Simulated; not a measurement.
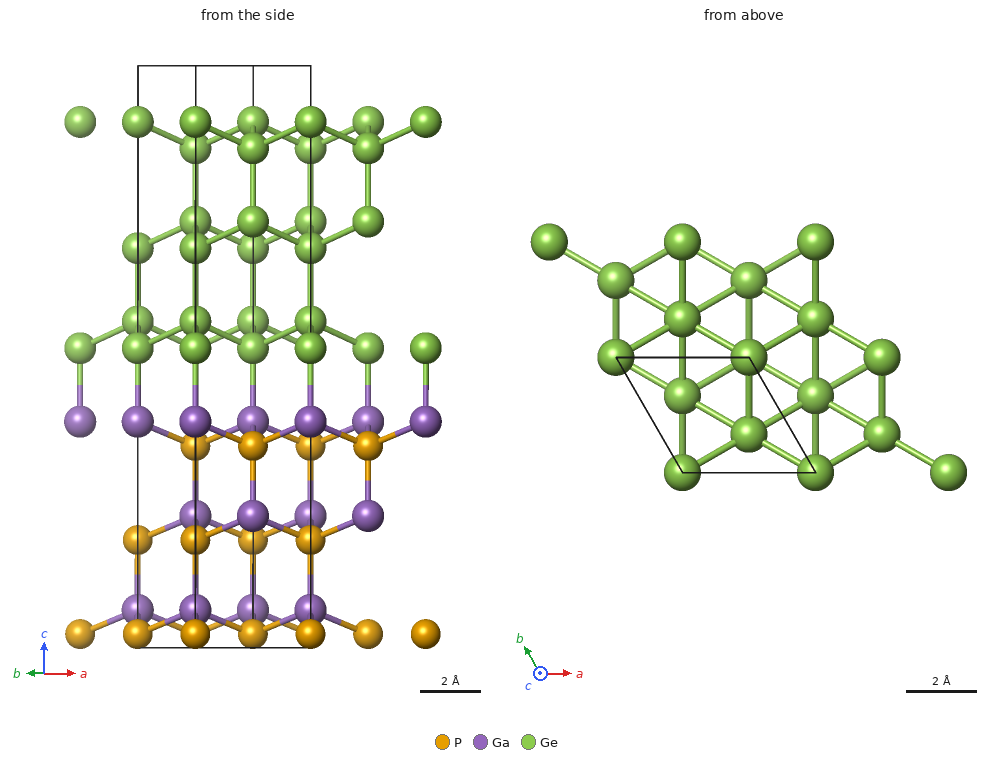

A ball-and-stick picture of a periodic stack of two materials, seen from the side and from above; the box is the simulation cell in a reduced setting, and 2×2 cells are drawn in the plane (a layer on the cell's face shows at both ends).

Give the two components and their Miller indices.

GaP (1 1 1) (F-43m, 6 atoms) and Ge (1 1 1) (Fd-3m, 6 atoms).

Give the in-plane cell and the period of the stack.

The in-plane vectors are 3.85 and 3.85 Å long, those of GaP, to which Ge is strained; the stack repeats after 19.4 Å.

The atoms and the stacking vector were relaxed with the program, DFT PBEsol, scalar-relativistic, plane waves, PAW, the in-plane cell held. The two parents, named as they started, are listed structures, not always the stable forms, and thin layers can change their stacking on relaxation.

Run time: the PBEsol cell relaxation behind this (12 atoms in its input) needed 3.9 min on one thread (processor not recorded). The program was a development build.
